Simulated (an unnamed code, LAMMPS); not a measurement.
**48Ga2O3-52ZnO (mol %) with crystalline order left by the classical run (93 atoms): where an added charge goes**

Aim: add and remove one electron in 48Ga2O3-52ZnO (mol %) with crystalline order left by the classical run (93 atoms), with atoms held and relaxed, and read trapping energy and localisation.

Program: the unnamed code. Level of theory: Kohn-Sham DFT, LDA, PAW (set soft_1), plane waves. Results are calculated unless marked as measured.

**1. The structure**

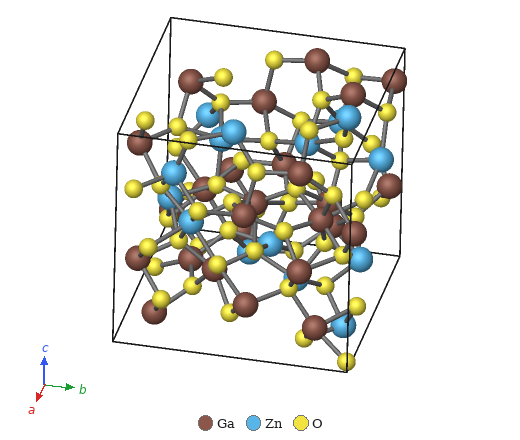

The starting structure, seen slightly off an axis (gallium brown, zinc blue, oxygen yellow). Some periodic images of atoms are drawn too.

The cell holds 93 atoms: 26 Ga, 14 Zn and 53 O. Its edges and angles: a = 10.050 Å, b = 10.050 Å, c = 10.050 Å, α = 90.0°, β = 90.0°, γ = 90.0°. 93 atoms (26 Fe, 14 Zn, 53 O) placed at random at 4.69 g/cm³, melted at 5000 K for 10 ps at fixed volume with the Morse and Coulomb pair potential with partial charges (Pedone, Malavasi, Menziani, Cormack and Segre, J. Phys. Chem. B 110, 11780 (2006)). Quenched from 5000 K to 300 K at 20 K/ps and fixed volume, held 10 ps at zero pressure, then minimised at fixed cell. Then Fe was replaced by Ga and the cell scaled by 1.005 (the potential has no terms for the new elements, so the cell is a start for a DFT relaxation).

Limits known from the start: The quench rate of 20 K/ps is many orders above laboratory rates, so the cell is likely richer in defects and strain than a real sample. The starting topology of bonds comes from the classical model, and needn't be the one that DFT or experiment would give. Sampling is at Γ alone, for a cell whose shortest periodic width is 10 Å.

**2. Single point at the start**

A single point comes first, to see the forces before anything moves.

The input, input.yaml:

```yaml
crystal:
  lattice:
    - [10.05029, 0.0, 0.0]
    - [0.0, 10.05029, 0.0]
    - [0.0, 0.0, 10.05029]
  atoms:
    - { symbol: Ga, position: [0.54815, 0.49623, 0.48993] }
    - { symbol: Ga, position: [0.47513, 0.21185, 0.13609] }
    - { symbol: Ga, position: [0.33124, 0.23315, 0.39329] }
    - { symbol: Ga, position: [0.19208, 0.74996, 0.21751] }
    - { symbol: Ga, position: [0.10664, 0.04591, 0.1416] }
    - { symbol: Ga, position: [0.79224, 0.12964, 0.04634] }
    - { symbol: Ga, position: [0.73807, 0.36966, 0.25728] }
    - { symbol: Ga, position: [0.94214, 0.77402, 0.41827] }
    - { symbol: Ga, position: [0.96403, 0.55388, 0.2388] }
    - { symbol: Ga, position: [0.12946, 0.65549, 0.96101] }
    - { symbol: Ga, position: [0.61425, 0.01169, 0.74255] }
    - { symbol: Ga, position: [0.15762, 0.98223, 0.42321] }
    - { symbol: Ga, position: [0.89031, 0.9937, 0.60516] }
    - { symbol: Ga, position: [0.83529, 0.06338, 0.31883] }
    - { symbol: Ga, position: [0.36136, 0.86119, 0.95864] }
    - { symbol: Ga, position: [0.21058, 0.54416, 0.48966] }
    - { symbol: Ga, position: [0.31851, 0.16012, 0.89368] }
    - { symbol: Ga, position: [0.41918, 0.78364, 0.46028] }
    - { symbol: Ga, position: [0.82881, 0.74429, 0.82244] }
    - { symbol: Ga, position: [0.67804, 0.80482, 0.52552] }
    - { symbol: Ga, position: [0.07271, 0.97394, 0.87952] }
    - { symbol: Ga, position: [0.14435, 0.43628, 0.74029] }
    - { symbol: Ga, position: [0.87785, 0.51826, 0.6164] }
    - { symbol: Ga, position: [0.05131, 0.28377, 0.33763] }
    - { symbol: Ga, position: [0.01856, 0.32597, 0.03586] }
    - { symbol: Ga, position: [0.88466, 0.83367, 0.12484] }
    - { symbol: Zn, position: [0.10696, 0.19398, 0.61934] }
    - { symbol: Zn, position: [0.2639, 0.41582, 0.08221] }
    - { symbol: Zn, position: [0.46782, 0.9321, 0.23554] }
    - { symbol: Zn, position: [0.41477, 0.68333, 0.72794] }
    - { symbol: Zn, position: [0.82439, 0.28364, 0.52062] }
    - { symbol: Zn, position: [0.57919, 0.13914, 0.47875] }
    - { symbol: Zn, position: [0.13678, 0.76455, 0.68691] }
    - { symbol: Zn, position: [0.6468, 0.69878, 0.20898] }
    - { symbol: Zn, position: [0.42461, 0.53728, 0.22778] }
    - { symbol: Zn, position: [0.85843, 0.21278, 0.7633] }
    - { symbol: Zn, position: [0.76993, 0.44395, 0.94526] }
    - { symbol: Zn, position: [0.40657, 0.31674, 0.69003] }
    - { symbol: Zn, position: [0.62019, 0.89945, 0.99893] }
    - { symbol: Zn, position: [0.36085, 0.98716, 0.66384] }
    - { symbol: O, position: [0.25128, 0.98454, 0.82989] }
    - { symbol: O, position: [0.32817, 0.50131, 0.66421] }
    - { symbol: O, position: [0.90742, 0.41838, 0.38049] }
    - { symbol: O, position: [0.27406, 0.60834, 0.12192] }
    - { symbol: O, position: [0.10632, 0.46811, 0.92494] }
    - { symbol: O, position: [0.61036, 0.51059, 0.29425] }
    - { symbol: O, position: [0.74334, 0.98061, 0.17146] }
    - { symbol: O, position: [0.22342, 0.26904, 0.75496] }
    - { symbol: O, position: [0.09575, 0.40436, 0.19117] }
    - { symbol: O, position: [0.09208, 0.65261, 0.36307] }
    - { symbol: O, position: [0.80759, 0.92895, 0.44489] }
    - { symbol: O, position: [0.14641, 0.17491, 0.00765] }
    - { symbol: O, position: [0.93413, 0.18776, 0.19402] }
    - { symbol: O, position: [0.74388, 0.13337, 0.62986] }
    - { symbol: O, position: [0.37346, 0.34889, 0.23757] }
    - { symbol: O, position: [0.8322, 0.55946, 0.8047] }
    - { symbol: O, position: [0.95498, 0.98741, 0.02386] }
    - { symbol: O, position: [0.70221, 0.05175, 0.90446] }
    - { symbol: O, position: [0.87193, 0.27375, 0.93744] }
    - { symbol: O, position: [0.9932, 0.0718, 0.74148] }
    - { symbol: O, position: [0.50992, 0.85879, 0.82938] }
    - { symbol: O, position: [0.07806, 0.58276, 0.63298] }
    - { symbol: O, position: [0.9667, 0.34218, 0.65888] }
    - { symbol: O, position: [0.28968, 0.8675, 0.33174] }
    - { symbol: O, position: [0.39384, 0.3144, 0.97877] }
    - { symbol: O, position: [0.8351, 0.68228, 0.54047] }
    - { symbol: O, position: [0.46802, 0.10971, 0.31179] }
    - { symbol: O, position: [0.76262, 0.76385, 0.99672] }
    - { symbol: O, position: [0.83514, 0.70802, 0.27114] }
    - { symbol: O, position: [0.76816, 0.87414, 0.70356] }
    - { symbol: O, position: [0.36691, 0.59949, 0.40243] }
    - { symbol: O, position: [0.46932, 0.31311, 0.505] }
    - { symbol: O, position: [0.0183, 0.91791, 0.27852] }
    - { symbol: O, position: [0.7278, 0.21237, 0.36788] }
    - { symbol: O, position: [0.55121, 0.67026, 0.58512] }
    - { symbol: O, position: [0.53553, 0.95601, 0.56376] }
    - { symbol: O, position: [0.49099, 0.78997, 0.1008] }
    - { symbol: O, position: [0.18295, 0.13628, 0.2871] }
    [... 9 atom lines left out ...]
    - { symbol: O, position: [0.02455, 0.69307, 0.10726] }
    - { symbol: O, position: [0.30326, 0.80158, 0.60021] }
    - { symbol: O, position: [0.17898, 0.3562, 0.4641] }
    - { symbol: O, position: [0.01595, 0.78864, 0.8405] }
    - { symbol: O, position: [0.84596, 0.46249, 0.1211] }
    - { symbol: O, position: [0.25804, 0.09353, 0.53366] }
kpoints:
  mp_grid: { grid: [1, 1, 1] }
hamiltonian:
  xc: lda
  pseudopotentials: { kind: paw, paw: { folder: soft_1 }, xc_functional: pbe }
scf:
  occupations: { method: fixed }
output:
  forces: true
```

Launch:

```
dft run input.yaml --threads 4 --pin off --max-ram 8192MiB --backend cpu --events-out ev --progress --plain --runs-dir out
```

Numbers of over 12 decimals in the logs are rounded to 6 here.

The log of the run:

```text
Engine: dft, aarch64-unknown-linux-gnu
Pseudopotentials: kind: paw
Pseudopotential: Ga, paw, valence charge 13, recommended cutoff 420 eV (normal), soft_1/Ga.paw
Pseudopotential: Zn, paw, valence charge 12, recommended cutoff 420 eV (normal), soft_1/Zn.paw
Pseudopotential: O, paw, valence charge 6, recommended cutoff 420 eV (normal), soft_1/O.paw
Functional definition: SPW92
  exchange = slater_x
  correlation = pw_c
Crystal: 93 atoms, lattice volume = 1015.163 Å³
Basis set: ecut = 420 eV, 19933 PW (Γ)
Bands: 505, of which v1, the nominal top of the filled ones, is band 412 counted from 1 (411 counted from 0)
Symmetry: 1 space group operations
Space group: P1 (ITA 1), of the structure as read, at distance tolerance 1.0e-4 Å
k-points: 1
Non-local potential: Ga, projectors of the file, l = 0: 2, l = 1: 2, l = 2: 3, l = 3: 1
Non-local potential: Zn, projectors of the file, l = 0: 2, l = 1: 2, l = 2: 3, l = 3: 1
Non-local potential: O, projectors of the file, l = 0: 2, l = 1: 2, l = 2: 1
PAW form: soft (Blöchl's): semilocal exchange-correlation on the pseudo side does not see the compensation charge
PAW frozen core: Ga, regenerated for the run's functional, and the local potential with it (the file was generated under x = pbe(κ = 0.804, μ = 0.219515), c = pbe(β = 0.066725))
PAW frozen core: Zn, regenerated for the run's functional, and the local potential with it (the file was generated under x = pbe(κ = 0.804, μ = 0.219515), c = pbe(β = 0.066725))
PAW frozen core: O, regenerated for the run's functional, and the local potential with it (the file was generated under x = pbe(κ = 0.804, μ = 0.219515), c = pbe(β = 0.066725))
PAW one-centre angular grid: Ga, 590 points (default); XC on 64 Gauss nodes
PAW one-centre angular grid: Zn, 590 points (default); XC on 64 Gauss nodes
PAW one-centre angular grid: O, 110 points (default); XC on 64 Gauss nodes
Initial density: superposition of atomic densities (chi_scale 0.1, normalization cell, long waves kept (reshape's long-wave potential 0.52 eV rms))
Initial wavefunctions: pseudopotential atomic-orbital guess
Functional: x = slater, c = lda
SCF iter   1: F=—  HF=-171298.509808 eV  |F-HF|=—  |Δ(HF+E_count)|=         —  Δρ=1.12e-1  dr2=6.29e1  ethr=3.10e-3  ⟨swp⟩=5.0  Hψ=1482  notcnv=0  defer=90
preconditioner: auto → Resta (q_TF=auto, 2.635 Å⁻¹)  ε∞=4.9  [insulator: Δε(μ)=1.496 eV  Ē_g=16.971 eV  n_scr=304 (ndim 8)  ℏωp=33.5 eV  f_vac=0.039  ε∞_Penn≈4.9]
SCF iter   2: F=—  HF=-171281.686732 eV  |F-HF|=—  |Δ(HF+E_count)|=    1.68e1  Δρ=4.31e-2  dr2=1.05e1  ethr=3.10e-3  ⟨swp⟩=2.0  Hψ=913  notcnv=0  defer=90
SCF iter   3: F=—  HF=-171277.325943 eV  |F-HF|=—  |Δ(HF+E_count)|=    4.36e0  Δρ=2.13e-2  dr2=3.15e0  ethr=1.27e-3  ⟨swp⟩=2.0  Hψ=782  notcnv=0  defer=90
SCF iter   4: F=—  HF=-171276.209859 eV  |F-HF|=—  |Δ(HF+E_count)|=    1.12e0  Δρ=6.89e-3  dr2=3.20e-1  ethr=3.82e-4  ⟨swp⟩=3.0  Hψ=777  notcnv=0  defer=91
SCF iter   5: F=—  HF=-171276.337650 eV  |F-HF|=—  |Δ(HF+E_count)|=   1.28e-1  Δρ=3.89e-3  dr2=8.97e-2  ethr=3.89e-5  ⟨swp⟩=3.0  Hψ=915  notcnv=0  defer=91
SCF iter   6: F=—  HF=-171276.287725 eV  |F-HF|=—  |Δ(HF+E_count)|=   4.99e-2  Δρ=1.20e-3  dr2=1.17e-2  ethr=1.09e-5  ⟨swp⟩=3.0  Hψ=813  notcnv=0  defer=91
SCF iter   7: F=—  HF=-171276.289037 eV  |F-HF|=—  |Δ(HF+E_count)|=   1.31e-3  Δρ=5.93e-4  dr2=3.97e-3  ethr=1.42e-6  ⟨swp⟩=2.0  Hψ=823  notcnv=0  defer=91
SCF iter   8: F=—  HF=-171276.289970 eV  |F-HF|=—  |Δ(HF+E_count)|=   9.32e-4  Δρ=4.26e-4  dr2=1.23e-3  ethr=4.82e-7  ⟨swp⟩=2.0  Hψ=823  notcnv=0  defer=91
SCF iter   9: F=—  HF=-171276.289911 eV  |F-HF|=—  |Δ(HF+E_count)|=   5.92e-5  Δρ=1.71e-4  dr2=2.43e-4  ethr=1.50e-7  ⟨swp⟩=2.0  Hψ=783  notcnv=0  defer=90
SCF iter  10: F=—  HF=-171276.289915 eV  |F-HF|=—  |Δ(HF+E_count)|=   4.52e-6  Δρ=6.47e-5  dr2=6.47e-5  ethr=2.95e-8  ⟨swp⟩=2.0  Hψ=786  notcnv=0  defer=89
SCF iter  11: F=—  HF=-171276.291042 eV  |F-HF|=—  |Δ(HF+E_count)|=   1.13e-3  Δρ=3.77e-5  dr2=1.26e-5  ethr=7.86e-9  ⟨swp⟩=2.0  Hψ=779  notcnv=0  defer=89
SCF iter  12: F=—  HF=-171276.291045 eV  |F-HF|=—  |Δ(HF+E_count)|=   3.04e-6  Δρ=3.11e-5  dr2=7.60e-6  ethr=1.53e-9  ⟨swp⟩=2.0  Hψ=828  notcnv=0  defer=89
SCF iter  13: F=—  HF=-171276.291044 eV  |F-HF|=—  |Δ(HF+E_count)|=   1.46e-6  Δρ=5.97e-6  dr2=4.70e-7  ethr=9.23e-10  ⟨swp⟩=2.0  Hψ=819  notcnv=0  defer=89
SCF iter  14: F=—  HF=-171276.291044 eV  |F-HF|=—  |Δ(HF+E_count)|=   3.00e-7  Δρ=5.53e-6  dr2=2.29e-7  ethr=1.21e-11  ⟨swp⟩=4.0  Hψ=1694  notcnv=0
SCF iter  15: F=-171276.291044 eV  HF=-171276.291044 eV  |F-HF|=3.75e-9  |Δ(HF+E_count)|=   4.37e-8  Δρ=1.37e-6  dr2=1.93e-8  ethr=1.21e-11  ⟨swp⟩=2.0  Hψ=1677  notcnv=0
SCF 1 converged in 15 iterations: F = -171276.291044 eV  dr2 = 1.93e-8
  greatest PAW one-centre occupation: 0.998 electrons in one spin orbital (limit 2), on the Ga atom at site 12 (counted from 0), in its partial waves of l = 2
SCF converged after 15 iterations
Free energy (F): -171276.291044 eV
Harris-Foulkes:  -171276.291044 eV  (|F-HF|=3.75e-9)
Internal energy: -171276.291044 eV  (E = F + TS)
E sigma→0 (E₀):  -171276.291044 eV
Fermi energy:    7.905344 eV
--- Per-component energies (eV) ---
  E_band       = -590.962631
  E_kinetic    = 13843.066133
  E_local      = -84356.776409  (includes V_loc(G=0)·N_el)
  E_nonlocal   = 12240.593454
  E_hartree    = 41997.372196
  E_xc         = -6402.270650
  E_vxc        = -6922.786141  (∫ρ·V_xc dr)
  E_paw        = -83667.378963  (= ΣΔE_a)
  E_vpaw       = -19389.855717  (= ΣTr[D̂ρ^β])
  E_aug_tail   = 0.032353  (compensation charges beyond the density's cutoff)
  E_ewald      = -65002.806521
  E_core_change = 71.877362  (= ΣΔE_core)
  E_smearing   = -0.000000  (= −TS)
  E_closure    = 0.000000  (closes the sum)
  Σ components = -171276.291044   (vs F -171276.291044, Δ=0.00e0)
--- Forces (eV/Å), atoms counted from 1 ---
  atom   1  Ga     0.89723735    -0.14165435     0.15412973
  atom   2  Ga    -0.30315865     0.16879055    -0.55692019
  atom   3  Ga    -0.13843359     0.14311554    -0.73357772
  atom   4  Ga    -0.25763176     0.24056575    -0.33717906
  atom   5  Ga    -0.21154299     0.16823696    -0.15580572
  atom   6  Ga    -0.54078785    -0.32198482     0.33129073
  atom   7  Ga     0.14372681    -0.33231086    -0.67796594
  atom   8  Ga     0.26826222     0.32876350     0.01947912
  atom   9  Ga     0.01875332    -0.28600857    -0.05256691
  atom  10  Ga     0.24780115    -0.09417866     0.04501131
  atom  11  Ga    -0.03439304     0.27475116     0.64641611
  atom  12  Ga    -0.28816324     0.31077811    -0.73215070
  atom  13  Ga     0.09523856    -0.12394986    -0.25437231
  atom  14  Ga     0.41282038     0.52759218    -0.62216850
[...]
atom  92  O     -0.65088843    -0.36968096     0.19875242
  atom  93  O      0.01812932     0.15877139    -0.55010085
  max |Σ_I F_I| component: 5.51e-5 eV/Å
```

It took 25 s on 4 threads of Arm Neoverse V2, shared host; peak memory 1.6 GiB.

The r.m.s. force at the start is 0.39 eV/Å.

**3. Relaxation**

The atoms are relaxed in the fixed cell, aiming at the force tolerance of the input.

The input, input.yaml:

```yaml
crystal:
  lattice:
    - [10.05029, 0.0, 0.0]
    - [0.0, 10.05029, 0.0]
    - [0.0, 0.0, 10.05029]
  atoms:
    [... the 93 atom lines of step 2 ...]
kpoints:
  mp_grid: { grid: [1, 1, 1] }
hamiltonian:
  xc: lda
  pseudopotentials: { kind: paw, paw: { folder: soft_1 }, xc_functional: pbe }
scf:
  occupations: { method: fixed }
output:
  forces: true
relax:
  f_tol: 0.05
  max_steps: 120
```

The log of the run:

```text
[...]
Crystal: 93 atoms, lattice volume = 1015.163 Å³
Basis set: ecut = 420 eV, 19933 PW (Γ)
Bands: 505, of which v1, the nominal top of the filled ones, is band 412 counted from 1 (411 counted from 0)
Symmetry: 1 space group operations
[...]
k-points: 1
[...]
SCF iter   1: F=—  HF=-171298.509808 eV  |F-HF|=—  |Δ(HF+E_count)|=         —  Δρ=1.12e-1  dr2=6.29e1  ethr=3.10e-3  ⟨swp⟩=5.0  Hψ=1482  notcnv=0  defer=90
[...]
SCF iter  10: F=—  HF=-171276.291004 eV  |F-HF|=—  |Δ(HF+E_count)|=   1.27e-5  Δρ=6.47e-5  dr2=6.48e-5  ethr=2.95e-8  ⟨swp⟩=2.0  Hψ=786  notcnv=0  defer=91
SCF iter  11: F=-171276.291038 eV  HF=-171276.291042 eV  |F-HF|=4.68e-6  |Δ(HF+E_count)|=   3.81e-5  Δρ=3.76e-5  dr2=1.25e-5  ethr=7.58e-9  ⟨swp⟩=4.0  Hψ=1504  notcnv=0
SCF 1 converged in 11 iterations: F = -171276.291038 eV  dr2 = 1.25e-5
[...]
relax step   1: F+E_penalty+E_count = -171276.29103767 eV  Δ(F+E_penalty+E_count) = +0.000e0 eV  max|allowed force component| = 1.258e0 eV/Å  Δτ_max = 0.0000 Å  (11 SCF iters, dr2 threshold 6.25e-5 eV, accepted)
[...]
relax step   2: F+E_penalty+E_count = -171277.96224136 eV  Δ(F+E_penalty+E_count) = -1.671e0 eV  max|allowed force component| = 9.278e-1 eV/Å  Δτ_max = 0.1203 Å  (7 SCF iters, dr2 threshold 9.89e-5 eV, accepted)
[...]
relax step   3: F+E_penalty+E_count = -171279.29076978 eV  Δ(F+E_penalty+E_count) = -1.329e0 eV  max|allowed force component| = 5.574e-1 eV/Å  Δτ_max = 0.1906 Å  (7 SCF iters, dr2 threshold 5.38e-5 eV, accepted)
relax step   4: F+E_penalty+E_count = -171280.30402248 eV  Δ(F+E_penalty+E_count) = -1.013e0 eV  max|allowed force component| = 3.387e-1 eV/Å  Δτ_max = 0.2000 Å  (7 SCF iters, dr2 threshold 1.00e-4 eV, accepted)
relax step   5: F+E_penalty+E_count = -171280.68500628 eV  Δ(F+E_penalty+E_count) = -3.810e-1 eV  max|allowed force component| = 1.789e-1 eV/Å  Δτ_max = 0.2000 Å  (8 SCF iters, dr2 threshold 4.14e-5 eV, accepted)
relax step   6: F+E_penalty+E_count = -171280.77572411 eV  Δ(F+E_penalty+E_count) = -9.072e-2 eV  max|allowed force component| = 1.700e-1 eV/Å  Δτ_max = 0.2000 Å  (8 SCF iters, dr2 threshold 8.92e-6 eV, accepted)
relax step   7: F+E_penalty+E_count = -171280.78046318 eV  Δ(F+E_penalty+E_count) = -4.739e-3 eV  max|allowed force component| = 2.052e-1 eV/Å  Δτ_max = 0.0754 Å  (7 SCF iters, dr2 threshold 8.06e-6 eV, accepted)
relax step   8: F+E_penalty+E_count = -171280.81659935 eV  Δ(F+E_penalty+E_count) = -3.614e-2 eV  max|allowed force component| = 7.316e-2 eV/Å  Δτ_max = 0.1562 Å  (7 SCF iters, dr2 threshold 3.80e-5 eV, accepted)
[...]
relax step   9: F+E_penalty+E_count = -171280.82232346 eV  Δ(F+E_penalty+E_count) = -5.724e-3 eV  max|allowed force component| = 3.346e-2 eV/Å  Δτ_max = 0.0389 Å  (9 SCF iters, accepted)
SCF converged after 9 iterations
Free energy (F): -171280.822323 eV
[...]
Internal energy: -171280.822323 eV  (E = F + TS)
E sigma→0 (E₀):  -171280.822323 eV
Fermi energy:    7.937021 eV
[...]
Σ components = -171280.822323   (vs F -171280.822323, Δ=0.00e0)
--- Forces (eV/Å), atoms counted from 1 ---
  atom   1  Ga    -0.00661559     0.00328944    -0.01581576
  atom   2  Ga     0.00628483    -0.00643237     0.01853640
  atom   3  Ga    -0.01895494    -0.00736722     0.00345464
  atom   4  Ga     0.00616096    -0.00456359     0.00566155
[...]
atom  93  O      0.01139055    -0.00558980     0.01390453
  max |Σ_I F_I| component: 7.72e-5 eV/Å
--- Relaxed structure (9 steps of the walk, 9 accepted, 0 SCFs on fresh bases) ---
  F+E_penalty+E_count = -171280.82232346 eV   max|allowed force component| = 3.346e-2 eV/Å
  atoms:
    - { symbol: Ga, position: [0.563982, 0.482594, 0.508110] }
    - { symbol: Ga, position: [0.463775, 0.218514, 0.126560] }
    - { symbol: Ga, position: [0.325415, 0.226427, 0.385657] }
    - { symbol: Ga, position: [0.198159, 0.738421, 0.215201] }
[...]
- { symbol: O, position: [0.255424, 0.090116, 0.519043] }
```

The job ended after 1.9 min (4 threads; peak memory 1.6 GiB).

The relaxation converged after 9 steps, 4.53 eV below its start, with a largest force component of 0.033 eV/Å.

(Part 1 of 4 ends here.)

[Logs are printed without paths, hosts, clocks, repeated set-up lines and the standing remarks that a program may print on its own settings, such as how far it seeks lower states.]

[Hosts, paths, dates, database ids (printed as entryN), source tags and the programs' standing remarks are cut or masked in the printed files.]
